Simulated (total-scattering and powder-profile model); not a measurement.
# Preferred orientation in the powder pattern of BaTiO₃

BaTiO₃, tetragonal, space group P4mm (No. 99), a = 4.000 Å and c = 4.018 Å. The lines were simulated for X-rays of 0.4138 Å, once for crystallites that point in all directions alike and once for a sample with a preferred orientation. Lines that stand closer than their width are drawn as one, and each pattern is scaled to its own strongest.

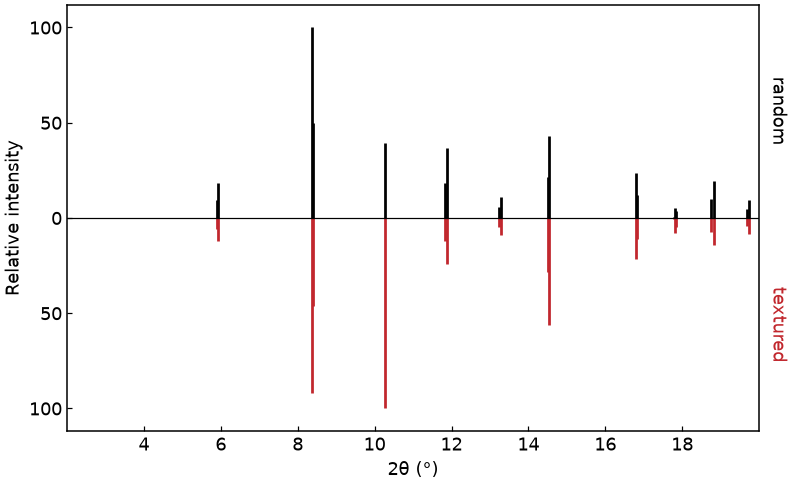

The clearest sign is the peak at 10.3°, (111): 39 % of the strongest in the random powder, 100 % in the textured one. The texture follows the March–Dollase function with parameter 0.5, under 1: crystallites lie mostly with (111) planes parallel to the sample's surface, as plates do, and reflections of planes near to them gain. Positions don't change, so such a pattern still fits the lattice but not the intensities that the structure alone would give.
